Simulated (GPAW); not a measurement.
Consider SrMn2P2 (P-3m1).

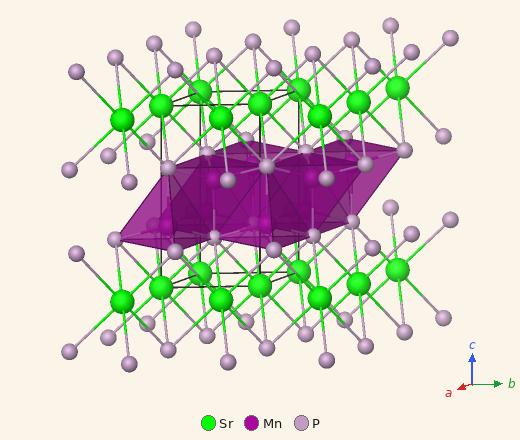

The structure (strontium green, manganese purple, phosphorus pink). 2×2×1 cells are drawn. Some periodic images of atoms are drawn too.

```xyz
5
Lattice="3.8517 0.0000 0.0000 -1.9259 3.3357 0.0000 0.0000 0.0000 7.1257" Properties=species:S:1:pos:R:3 pbc="T T T"
Sr    0.0000    0.0000    0.0000
Mn    0.0000    2.2238    4.3626
Mn    1.9259    1.1119    2.7632
P     0.0000    2.2238    2.0954
P     1.9259    1.1119    5.0304
```

Absorber: atom 4, with 1 Mn at 2.27 Å and 3 Mn at 2.32 Å (4-fold, site symmetry 3m). Method: GPAW, LDA, excited-electron core hole (neutral cell), 15-atom cell with 6.7 Å between holes, 4×4×3 k points, dipole transitions, Gaussian full width 0.9 eV up to 4 eV, rising linearly to 3.5 eV at 25 eV.

Question: Predict the near-edge structure at the P K edge.

Main maxima up to 24 eV above the zero (height): 1.3 eV (1.16), 2.6 eV (1.06), 5.8 eV (1.41), 7.7 eV (1.45) and 18.0 eV (0.94). A K edge sees empty p states on the absorber. The total-energy difference is 2130.50 eV. The functional leaves an error in such absolute values: in the free atom LDA prices this hole 8.5 eV below PBE (computed apart), and PBE is itself good to a few eV.

The P K spectrum (energy from the lowest empty level; intensity scaled to a mean of 1 over the first 20 eV; polarised curves are means over the symmetry-equivalent atoms):

```csv
E (eV),isotropic,ε ⊥ c,ε ∥ c
-2.0,0.00,0.00,0.00
-0.5,0.06,0.06,0.07
1.0,1.09,1.20,0.88
2.5,1.05,1.09,0.98
4.0,0.87,0.81,0.99
5.5,1.37,1.52,1.08
7.0,1.32,1.34,1.29
8.5,1.33,1.14,1.70
10.0,1.15,1.22,1.00
11.5,0.94,0.95,0.92
13.0,0.70,0.69,0.73
14.5,0.75,0.79,0.67
16.0,0.85,0.92,0.71
17.5,0.94,0.94,0.93
19.0,0.91,0.84,1.05
20.5,0.82,0.75,0.95
22.0,0.75,0.72,0.81
23.5,0.69,0.68,0.70
25.0,0.65,0.64,0.66
26.5,0.67,0.67,0.66
28.0,0.75,0.80,0.63
29.5,0.86,0.96,0.66
31.0,0.97,1.06,0.79
```

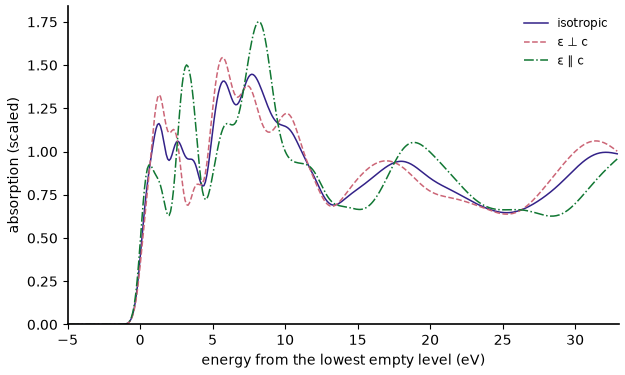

The P K edge.

The hole lies in one spin channel, while the script sums the empty states of both and takes the lower zero; where the two channels are split, this blurs and shifts the curve. The spins start ferromagnetically in a simple order, which needn't be the measured one; gap and edge can depend on it. The mesh is coarse (0.29 Å⁻¹ between points), so small maxima may be mesh ripples. The structure is a computed Materials Project entry and may be a hypothetical form.

Wall times of the underlying runs (GPAW, LDA, spin-polarised, SrMn2P2, cutoff 430 eV), all on 4 MPI ranks of Arm Neoverse V2, shared host:

| run | atoms | k-mesh | spectrum's k-mesh | empty bands | core hole | wall time |
| --- | --- | --- | --- | --- | --- | --- |
| SCF | 5 | 7×7×4 | – | – | – | 49 s |
| core-level spectrum | 15 | 3×3×3 | 4×4×3 | 196 | XCH | 9.2 min |

[Banner, clock and machine lines of the logs are left out without a mark of their own.]

[Logs are printed without paths, hosts, clocks, repeated set-up lines and the standing remarks that a program may print on its own settings, such as how far it seeks lower states.]

[Hosts, paths, dates, database ids (printed as entryN), source tags and the programs' standing remarks are cut or masked in the printed files.]

[Lists of maxima count a maximum above −3 eV only where it reaches 4 % of the highest in the window and stands out from its surroundings by 2 % of it (1.5 % where it reaches 55 %); shoulders and weaker maxima are passed over, and of the rest the first, up to two pre-edge ones and the few strongest are named.]
